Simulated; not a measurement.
# AlH+ (doublet): correlated methods under varied settings

What do other methods and options give for AlH+ (doublet) at this geometry, and how long do they take?

The runs use an electronic-structure code, Gaussian basis; the settings change from run to run.

7 further runs of the same task are left out: 3 that didn't finish, 4 set aside as unsound or not needed.

## Step 1: What is computed

The geometry is a PBE0/def2-TZVP stationary point (not a proven minimum).

2 atoms, charge 1, spin multiplicity 2.

Atoms are counted from 1 here; the program's logs count them from 0.

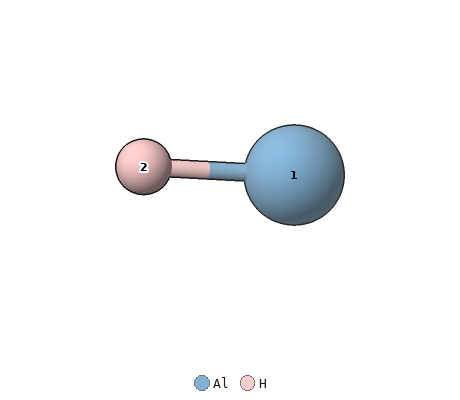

The structure; aluminium light blue, hydrogen pink; atoms are numbered from 1 in the order of the file.

## Step 2: MRCISD+Q(relaxed)(3,6)/6-31++G**

File in.yaml:

```yaml
crystal:
  periodic: [false, false, false]
  atoms:
    - {symbol: Al, position_ang: [0.000000, 0.000000, 0.000000]}
    - {symbol: H, position_ang: [0.000000, 0.000000, 1.619000]}
basis:
  gaussian: {orbitals: "6-31++G**", fitting: {mean_field: def2-universal-jkfit}}
total_charge: 1
magnetization: {spin_polarized: false, initial_magnetization: 1}
correlation: {method: fic_mrcisd_q_relaxed, electrons: outside_noble_gas, active_space: {window: {electrons: 3, orbitals: 6}, states: [{multiplicity: 2, weights: [0.5, 1, 1]}, {multiplicity: 4, weights: [1]}]}}
```

Launch:

```sh
dft run in.yaml --threads 1 --pin off --events-out ev --progress --plain --max-ram 2393MiB
```

What it wrote (excerpt; [...] marks lines left out):

```text
Functional definition: HF
  name "HF"
  cite "Fock, Z. Phys. 61, 126 (1930) doi:10.1007/BF01340294"
  parent pbe
[...]
146 factors; integrals over basis functions are off by at most 3.9e-1 eV
[...]
mean field -6589.79283129 eV, -242.1704198278 hartree, gradient 3.6e-7 eV, S^2 0.750000; 0 other end points of the search recorded, 0 dependent functions left out
reference -6589.79283129 eV, -242.1704198278 hartree; 7, 6 occupied and 22, 23 virtual orbitals, 146 factors
state -6590.57922520 eV, -242.1993192711 hartree
state -6587.19889538 eV, -242.0750944415 hartree
state -6587.14417969 eV, -242.0730836769 hartree
contracted CI cycle   1: correlation 0.00000000 eV, 0.0000000000 hartree, residual 4.74e0 eV
contracted CI cycle   2: correlation -0.37466815 eV, -0.0137688006 hartree, residual 1.10e0 eV
contracted CI cycle   3: correlation -0.40130616 eV, -0.0147477294 hartree, residual 4.43e-1 eV
contracted CI cycle   4: correlation -0.40563161 eV, -0.0149066866 hartree, residual 2.00e-1 eV
contracted CI cycle   5: correlation -0.40640836 eV, -0.0149352317 hartree, residual 8.69e-2 eV
contracted CI cycle   6: correlation -0.40660153 eV, -0.0149423305 hartree, residual 3.66e-2 eV
contracted CI cycle   7: correlation -0.40663314 eV, -0.0149434923 hartree, residual 1.21e-2 eV
contracted CI cycle   8: correlation -0.40663672 eV, -0.0149436237 hartree, residual 4.03e-3 eV
[...]
contracted CI cycle   3: correlation -0.40190271 eV, -0.0147696523 hartree, residual 4.41e-1 eV
contracted CI cycle   4: correlation -0.40670224 eV, -0.0149460316 hartree, residual 1.38e-1 eV
contracted CI cycle   5: correlation -0.40719103 eV, -0.0149639945 hartree, residual 4.71e-2 eV
contracted CI cycle   6: correlation -0.40725586 eV, -0.0149663767 hartree, residual 1.91e-2 eV
contracted CI cycle   7: correlation -0.40726370 eV, -0.0149666650 hartree, residual 7.07e-3 eV
contracted CI cycle   8: correlation -0.40726512 eV, -0.0149667173 hartree, residual 2.37e-3 eV
contracted CI cycle   9: correlation -0.40726527 eV, -0.0149667227 hartree, residual 7.55e-4 eV
state -6587.14417969 eV, -242.0730836769 hartree; corrected -6587.55696677 eV, -242.0882533222 hartree
state -6584.80345843 eV, -241.9870637574 hartree
contracted CI cycle   1: correlation 0.00000000 eV, 0.0000000000 hartree, residual 2.31e0 eV
contracted CI cycle   2: correlation -0.15615749 eV, -0.0057386821 hartree, residual 5.39e-1 eV
contracted CI cycle   3: correlation -0.16265430 eV, -0.0059774354 hartree, residual 1.42e-1 eV
contracted CI cycle   4: correlation -0.16314819 eV, -0.0059955854 hartree, residual 4.18e-2 eV
contracted CI cycle   5: correlation -0.16319684 eV, -0.0059973733 hartree, residual 1.74e-2 eV
contracted CI cycle   6: correlation -0.16320480 eV, -0.0059976659 hartree, residual 4.60e-3 eV
contracted CI cycle   7: correlation -0.16320531 eV, -0.0059976843 hartree, residual 1.54e-3 eV
contracted CI cycle   8: correlation -0.16320536 eV, -0.0059976864 hartree, residual 3.37e-4 eV
state -6584.80345843 eV, -241.9870637574 hartree; corrected -6584.96764547 eV, -241.9930975197 hartree
Total energy: -6587.30746655 eV, -242.0790843583 hartree
```

Wall time 1.5 s (1 thread of Arm Neoverse V1, shared host).

From the report: 45 determinants; active occupations (of the averaged states) 1.62, 0.57, 0.50, 0.29, 0.02, 0.00.

## Step 3: MP2 on ROHF/def2-mTZVP

File in.yaml:

```yaml
crystal:
  periodic: [false, false, false]
  atoms:
    - {symbol: Al, position_ang: [0.000000, 0.000000, 0.000000]}
    - {symbol: H, position_ang: [0.000000, 0.000000, 1.619000]}
basis:
  gaussian: {orbitals: def2-mTZVP}
total_charge: 1
magnetization: {spin_polarized: false, initial_magnetization: 1}
correlation: {method: mp2, electrons: all}
accuracy: high
output: {forces: true}
```

Same command.

What it wrote (excerpt; [...] marks lines left out):

```text
Functional definition: HF
  name "HF"
  cite "Fock, Z. Phys. 61, 126 (1930) doi:10.1007/BF01340294"
  parent pbe
[...]
374 factors; integrals over basis functions are off by at most 3.9e-9 eV
[...]
mean field -6590.15726787 eV, -242.1838126251 hartree, gradient 1.2e-8 eV, S^2 0.750000; 0 other end points of the search recorded, 0 dependent functions left out
[...]
reference -6590.15726787 eV, -242.1838126251 hartree; 7, 6 occupied and 18, 19 virtual orbitals, 374 factors
second order -2.59119288 eV of doubles, -0.04102385 eV of singles
[...]
Total energy: -6592.78948459 eV, -242.2805448055 hartree
Atom 0 at     0.000000     0.000000     0.000000 Å, force    -0.000000     0.000000     0.279773 eV/Å
Atom 1 at     0.000000     0.000000     1.619000 Å, force     0.000000     0.000000    -0.279773 eV/Å
Dipole moment:     0.000000    -0.000000    -0.157230 e Å
```

It took 0.27 s on 1 thread of Arm Neoverse V1, shared host.

## Step 4: CCSDT on ROHF/def2-SVP

in.yaml, as its differences from that of step 3:

```diff
@@ -6,6 +6,7 @@
 basis:
-  gaussian: {orbitals: def2-mTZVP}
+  gaussian: {orbitals: def2-SVP}
 total_charge: 1
 magnetization: {spin_polarized: false, initial_magnetization: 1}
-correlation: {method: mp2, electrons: all}
+hamiltonian: {pseudopotentials: {relativity: none}}
+correlation: {method: ccsdt, electrons: outside_noble_gas}
 accuracy: high
```

Same command.

What it wrote (excerpt; [...] marks lines left out):

```text
Functional definition: HF
  name "HF"
  cite "Fock, Z. Phys. 61, 126 (1930) doi:10.1007/BF01340294"
  parent pbe
[...]
354 factors; integrals over basis functions are off by at most 5.9e-9 eV
[...]
mean field -6587.95683226 eV, -242.1029481081 hartree, gradient 5.6e-9 eV, S^2 0.750000; 0 other end points of the search recorded, 0 dependent functions left out
5 core orbitals not correlated: weight in the atoms' cores, before any rotation towards them, 1.000 or more for the frozen orbitals, at most 0.000 for the correlated occupied ones
reference -6587.95683226 eV, -242.1029481081 hartree; 2, 1 occupied and 16, 17 virtual orbitals, 354 factors
second order -0.80181863 eV of doubles, -0.03801442 eV of singles
cycle   1  -1.05014488 eV  change   -2.1e-1 eV  update   4.9e-2
[...]
cycle  19  -1.23371636 eV  change   2.5e-10 eV  update  1.2e-10
[...]
Total energy: -6589.19054862 eV, -242.1482863482 hartree
Atom 0 at     0.000000     0.000000     0.000000 Å, force     0.000000    -0.000000     0.067704 eV/Å
Atom 1 at     0.000000     0.000000     1.619000 Å, force    -0.000000     0.000000    -0.067704 eV/Å
Dipole moment:    -0.000000     0.000000    -0.146456 e Å
```

Run time: 1.3 s. Hardware: 1 thread of Arm Neoverse V1, shared host.

From the report: correlation -1.2337 eV; T1 0.054; largest double amplitude 0.09.

## Step 5: CISD/def2-SVPD

File in.yaml:

```yaml
crystal:
  periodic: [false, false, false]
  atoms:
    - {symbol: Al, position_ang: [0.000000, 0.000000, 0.000000]}
    - {symbol: H, position_ang: [0.000000, 0.000000, 1.619000]}
basis:
  gaussian: {orbitals: def2-SVPD}
total_charge: 1
magnetization: {spin_polarized: false, initial_magnetization: 1}
correlation: {active_space: {ras: {orbitals: [1, 1, 25], electrons: 3, max_holes: 2, max_particles: 2}, fixed_orbitals: true}}
```

Same command.

What it wrote:

```text
Functional definition: HF
  name "HF"
  cite "Fock, Z. Phys. 61, 126 (1930) doi:10.1007/BF01340294"
  parent pbe
  exchange = exact_x
  correlation = 0
291 factors; integrals over basis functions are off by at most 1.1e-3 eV
mean field evaluation 1: about -6587.5989 eV, gradient 4.9e0 eV
mean field evaluation 2: about -6587.5993 eV, gradient 4.9e0 eV
mean field evaluation 4: about -6587.9543 eV, gradient 9.5e-1 eV
mean field evaluation 8: about -6588.0004 eV, gradient 1.8e-4 eV
mean field -6588.00042416 eV, -242.1045500810 hartree, gradient 4.2e-7 eV, S^2 0.750000; 0 other end points of the search recorded, 0 dependent functions left out
reference -6588.00042416 eV, -242.1045500810 hartree; 7, 6 occupied and 25, 26 virtual orbitals, 291 factors
state -6589.24271537 eV, -242.1502034407 hartree
Total energy: -6589.24271537 eV, -242.1502034407 hartree
```

It took 0.27 s on 1 thread of Arm Neoverse V1, shared host.

From the report: 623 determinants.

## Step 6: CCSDT(Q)/B on UHF/6-31G*

File in.yaml:

```yaml
crystal:
  periodic: [false, false, false]
  atoms:
    - {symbol: Al, position_ang: [0.000000, 0.000000, 0.000000]}
    - {symbol: H, position_ang: [0.000000, 0.000000, 1.619000]}
basis:
  gaussian: {orbitals: "6-31G*"}
total_charge: 1
magnetization: {spin_polarized: true, initial_magnetization: 1}
correlation: {method: ccsdt_q_b, electrons: outside_noble_gas}
```

Same command.

What it wrote (excerpt; [...] marks lines left out):

```text
Functional definition: HF
  name "HF"
  cite "Fock, Z. Phys. 61, 126 (1930) doi:10.1007/BF01340294"
  parent pbe
[...]
323 factors; integrals over basis functions are off by at most 1.9e-7 eV
[...]
mean field -6589.86560293 eV, -242.1730941365 hartree, gradient 1.6e-6 eV, S^2 0.777283; 0 other end points of the search recorded, 0 dependent functions left out
5 core orbitals not correlated: weight in the atoms' cores, before any rotation towards them, 1.000 or more for the frozen orbitals, at most 0.000 for the correlated occupied ones
reference -6589.86560293 eV, -242.1730941365 hartree; 2, 1 occupied and 14, 15 virtual orbitals, 323 factors
second order -0.61176567 eV of doubles, -0.00000000 eV of singles
cycle   1  -0.79139909 eV  change   -1.8e-1 eV  update   4.7e-2
[...]
cycle  12  -0.95960363 eV  change    1.3e-7 eV  update   1.6e-7
perturbative correction 0.00000000 eV, 0.0000000000 hartree
Total energy: -6590.82520656 eV, -242.2083589193 hartree
```

Run time: 0.78 s. Hardware: 1 thread of Arm Neoverse V1, shared host.

From the report: ⟨S²⟩ of the determinant 0.777 (pure doublet: 0.75); correlation -0.9596 eV; T1 0.029; largest double amplitude 0.08.

## Step 7: CCSD(T) on ROHF/cc-pVTZ-DK

File in.yaml:

```yaml
crystal:
  periodic: [false, false, false]
  atoms:
    - {symbol: Al, position_ang: [0.000000, 0.000000, 0.000000]}
    - {symbol: H, position_ang: [0.000000, 0.000000, 1.619000]}
basis:
  gaussian: {orbitals: cc-pVTZ-DK}
total_charge: 1
magnetization: {spin_polarized: false, initial_magnetization: 1}
correlation: {method: ccsd_t, electrons: outside_noble_gas}
```

Same command.

What it wrote (excerpt; [...] marks lines left out):

```text
Functional definition: HF
  name "HF"
  cite "Fock, Z. Phys. 61, 126 (1930) doi:10.1007/BF01340294"
  parent pbe
[...]
292 factors; integrals over basis functions are off by at most 1.8e-3 eV
[...]
mean field -6602.20770472 eV, -242.6266580113 hartree, gradient 2.6e-6 eV, S^2 0.750000; 0 other end points of the search recorded, 0 dependent functions left out
5 core orbitals not correlated: weight in the atoms' cores, before any rotation towards them, 1.000 or more for the frozen orbitals, at most 0.000 for the correlated occupied ones
reference -6602.20770472 eV, -242.6266580113 hartree; 2, 1 occupied and 41, 42 virtual orbitals, 292 factors
second order -0.95752708 eV of doubles, -0.04018132 eV of singles
cycle   1  -1.20503987 eV  change   -2.1e-1 eV  update   4.8e-2
[...]
cycle  10  -1.36132400 eV  change   -3.4e-6 eV  update   1.8e-6
perturbative correction -0.02235020 eV, -0.0008213547 hartree
Total energy: -6603.59137891 eV, -242.6775071001 hartree
Relativity: scalar
```

It took 0.57 s on 1 thread of Arm Neoverse V1, shared host.

From the report: correlation -1.3837 eV; T1 0.050; largest double amplitude 0.08.

## Step 8: NEVPT4(SD)(11,8)/6-31G

File in.yaml:

```yaml
crystal:
  periodic: [false, false, false]
  atoms:
    - {symbol: Al, position_ang: [0.000000, 0.000000, 0.000000]}
    - {symbol: H, position_ang: [0.000000, 0.000000, 1.619000]}
basis:
  gaussian: {orbitals: 6-31G}
total_charge: 1
magnetization: {spin_polarized: false, initial_magnetization: 1}
correlation: {method: fic_nevpt4_sd, electrons: all, active_space: {window: {electrons: 11, orbitals: 8}}}
```

The command is unchanged.

What it wrote:

```text
Functional definition: HF
  name "HF"
  cite "Fock, Z. Phys. 61, 126 (1930) doi:10.1007/BF01340294"
  parent pbe
  exchange = exact_x
  correlation = 0
170 factors; integrals over basis functions are off by at most 1.6e-4 eV
mean field evaluation 1: about -6589.1191 eV, gradient 4.2e0 eV
mean field evaluation 2: about -6589.1193 eV, gradient 4.2e0 eV
mean field evaluation 4: about -6589.4562 eV, gradient 9.4e-1 eV
mean field evaluation 8: about -6589.5004 eV, gradient 2.7e-4 eV
mean field -6589.50040185 eV, -242.1596732443 hartree, gradient 6.5e-7 eV, S^2 0.750000; 0 other end points of the search recorded, 0 dependent functions left out
reference -6589.50040185 eV, -242.1596732443 hartree; 7, 6 occupied and 8, 9 virtual orbitals, 170 factors
state -6590.24244894 eV, -242.1869429718 hartree
state -6590.24244894 eV, -242.1869429718 hartree; corrected -6590.49490948 eV, -242.1962207253 hartree
WARN: 3 active orbitals are nearly empty or full. The corrections depend on them more than the energy does, and are more stable in an active space without them
Total energy: -6590.49490948 eV, -242.1962207253 hartree
```

It took 8.5 s on 1 thread of Arm Neoverse V1, shared host.

From the report: 776 determinants; active occupations 2.00, 2.00, 2.00, 2.00, 1.95, 1.00, 0.03, 0.02. The report marks this result as in doubt.

## Step 9: BCCD/cc-pVDZ

File in.yaml:

```yaml
crystal:
  periodic: [false, false, false]
  atoms:
    - {symbol: Al, position_ang: [0.000000, 0.000000, 0.000000]}
    - {symbol: H, position_ang: [0.000000, 0.000000, 1.619000]}
basis:
  gaussian: {orbitals: cc-pVDZ}
total_charge: 1
magnetization: {spin_polarized: true, initial_magnetization: 1}
hamiltonian: {xc: {name: PBE}}
correlation: {method: bccd, electrons: valence, diis_vectors: 1}
scf: {lower_state_search: off}
```

The command is unchanged.

What it wrote (excerpt; [...] marks lines left out):

```text
Functional definition: PBE
  name "PBE"
  cite "Perdew, Burke & Ernzerhof, Phys. Rev. Lett. 77, 3865 (1996) doi:10.1103/PhysRevLett.77.3865"
  parent pbe
[...]
224 factors; integrals over basis functions are off by at most 1.1e-3 eV
[...]
mean field -6599.60874889 eV, -242.5311481461 hartree, gradient 1.2e-6 eV, S^2 0.755352; 0 other end points of the search recorded, 0 dependent functions left out
5 core orbitals not correlated: weight in the atoms' cores, before any rotation towards them, 1.000 or more for the frozen orbitals, at most 0.000 for the correlated occupied ones
reference -6590.09495011 eV, -242.1815224896 hartree; 2, 1 occupied and 16, 17 virtual orbitals, 224 factors
second order -0.84313156 eV of doubles, -0.07928904 eV of singles
cycle   1  -1.13519776 eV  change   -2.1e-1 eV  update   4.3e-2
[...]
cycle  14  -1.24754473 eV  change    1.6e-6 eV  update   3.3e-6
Total energy: -6591.34249484 eV, -242.2273689129 hartree
Checks for a lower state left out: stability, starts, cluster_reference, orbital_swaps, neighbouring_geometries, increment
```

Run time: 0.45 s. Hardware: 1 thread of Arm Neoverse V1, shared host.

From the report: ⟨S²⟩ of the determinant 0.755 (pure doublet: 0.75); correlation -1.2475 eV; largest double amplitude 0.08.

## Step 10: HF/pcseg-2

File in.yaml:

```yaml
crystal:
  periodic: [false, false, false]
  atoms:
    - {symbol: Al, position_ang: [0.000000, 0.000000, 0.000000]}
    - {symbol: H, position_ang: [0.000000, 0.000000, 1.619000]}
basis:
  gaussian: {orbitals: pcseg-2}
total_charge: 1
magnetization: {spin_polarized: true, initial_magnetization: 1}
hamiltonian: {xc: hf}
output: {orbitals: {seedname: orbitals}}
```

The command is unchanged.

What it wrote:

```text
Functional definition: HF
  name "HF"
  cite "Fock, Z. Phys. 61, 126 (1930) doi:10.1007/BF01340294"
  parent pbe
  exchange = exact_x
  correlation = 0
382 factors; their error is unknown
mean field evaluation 1: about -6589.5378 eV, gradient 6.8e0 eV
mean field evaluation 2: about -6590.0178 eV, gradient 2.2e0 eV
mean field evaluation 4: about -6590.1187 eV, gradient 1.7e-1 eV
mean field evaluation 8: about -6590.2852 eV, gradient 7.2e-4 eV
mean field -6590.28518886 eV, -242.1885136348 hartree, gradient 1.9e-5 eV, S^2 0.778518; 0 other end points of the search recorded, 0 dependent functions left out
reference -6590.28518886 eV, -242.1885136348 hartree; 7, 6 occupied and 41, 42 virtual orbitals, 382 factors
Total energy: -6590.28518886 eV, -242.1885136348 hartree
```

It took 0.15 s on 1 thread of Arm Neoverse V1, shared host.

From the report: ⟨S²⟩ of the determinant 0.779 (pure doublet: 0.75).

## Step 11: The runs in one table

 † marks a result that the program doubts.

```csv
level,correlated,functions,energy (eV),time
"MRCISD+Q(relaxed)(3,6)/6-31++G** (mean of several states)",outside noble gas,29,-6587.3075,1.5 s
MP2 on ROHF/def2-mTZVP,all,25,-6592.7895,0.27 s
CCSDT on ROHF/def2-SVP,outside noble gas,23,-6589.1905,1.3 s
CISD/def2-SVPD,outside noble gas,32,-6589.2427,0.27 s
CCSDT(Q)/B on UHF/6-31G*,outside noble gas,21,-6590.8252,0.78 s
CCSD(T) on ROHF/cc-pVTZ-DK,outside noble gas,48,-6603.5914,0.57 s
"NEVPT4(SD)(11,8)/6-31G †",all,15,-6590.4949,8.5 s
BCCD/cc-pVDZ (on PBE orbitals),valence,23,-6591.3425,0.45 s
HF/pcseg-2,,48,-6590.2852,0.15 s
```

## Step 12: Outcome

| quantity | value |
| --- | --- |
| runs | 9 |
| quickest | HF/pcseg-2, 0.15 s |
| slowest | NEVPT4(SD)(11,8)/6-31G †, 8.5 s |

**Reading.** Total energies in different bases, with other cores or another treatment of relativity can't be set against each other. NEVPT4(SD)(11,8)/6-31G † took 57 times as long as HF/pcseg-2; the jobs differ in more than the method.
